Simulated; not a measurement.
# Electron bands of KMgF₃

KMgF₃, cubic, space group Pm3̄m (No. 221), a = 3.986 Å. The bands below were computed with PBE (a plane-wave cutoff of 420 eV and 6 × 6 × 6 k-points). Dots are the computed points. Zero is the top of the valence band.

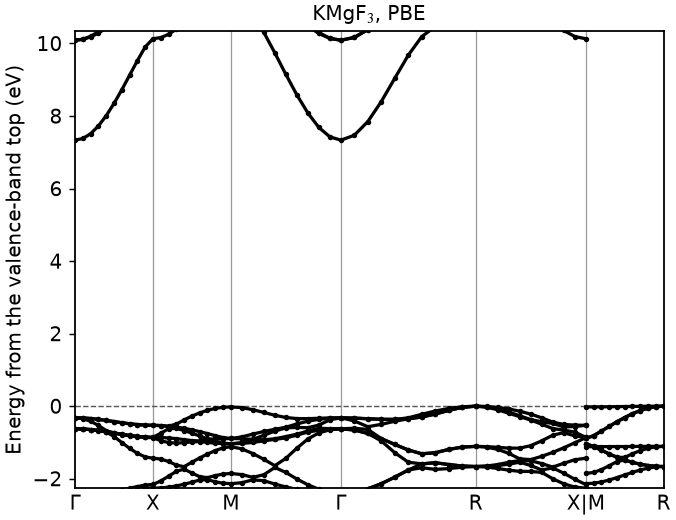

Along this path the valence-band top lies at R and the conduction-band bottom at Γ. That makes an indirect gap of 7.34 eV. Vertical transitions start at 7.66 eV, at Γ. PBE as a rule gives too small a gap, so the measured one is probably larger.

Cost of the run (SCF and bands, PBE, KMgF3, 5 atoms, k-mesh 6×6×6, cutoff 420 eV): 0.78 s of wall time on 4 threads of Intel Xeon 6975P-C (Granite Rapids), shared host.
